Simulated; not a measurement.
# Ti²⁺ in [Ar] 3d2: an all-electron calculation

Wanted: eigenvalues, radial structure and energy terms of the titanium ion Ti2+.

Program: a radial shooting solver on a logarithmic mesh, Libxc functionals. Level of theory: scalar-relativistic Kohn-Sham, PBE, spin-unpolarised, spherical densities, finite nucleus. These are calculated values, not measurements, unless marked.

### Step 1. What is computed

```
element            : titanium (Z = 22)
charge             : +2
electrons          : 20
configuration      : [Ar] 3d2
nuclear rms radius : 3.5921 fm
```

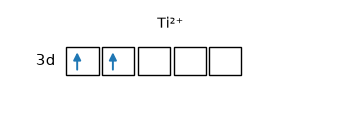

Outer shells as boxes.

### Step 2. Self-consistent calculation

Input:

```text
Z 22
configuration [Ar] 3d2 4s0 4p0 4d0 4f0
relativity scalar-relativistic
functional pbe,pbe
spin unpolarised
nucleus finite rms 3.5921 fm
c 137.035999084
```

Launch:

```console
python run_ks.py task.json out
```

This one command runs every case of the session in turn.

**Question.** What will this run give?

The runs gave:

```
                        quantity                value
                    total energy   -852.79388 hartree
exchange-correlation share of it               4.88 %
                            −T/E               1.0084
          highest occupied level       3d, -19.680 eV
    most extended occupied level  3d, <r> = 1.43 bohr
 radius at density 0.001 e/bohr³            3.16 bohr
    maxima of the radial density                    3
         ionisation energy, NIST     27.492 (exp.) eV
```

3 principal shells are occupied and 3 maxima appear in the radial density. Relativity lifts −T/E to 1.008. Minus the highest eigenvalue, 19.680 eV, is 72 % of the tabulated ionisation energy (27.492 eV); the potential of a semilocal functional falls off too fast, so its top eigenvalue is too shallow. Spin polarisation and multiplet splitting are left out.

**Sources of the measured values.**

NIST reports: ionisation energy of Ti²⁺ 27.4917 eV.

The run behind this took 0.08 s of wall time on one thread (processor not recorded).
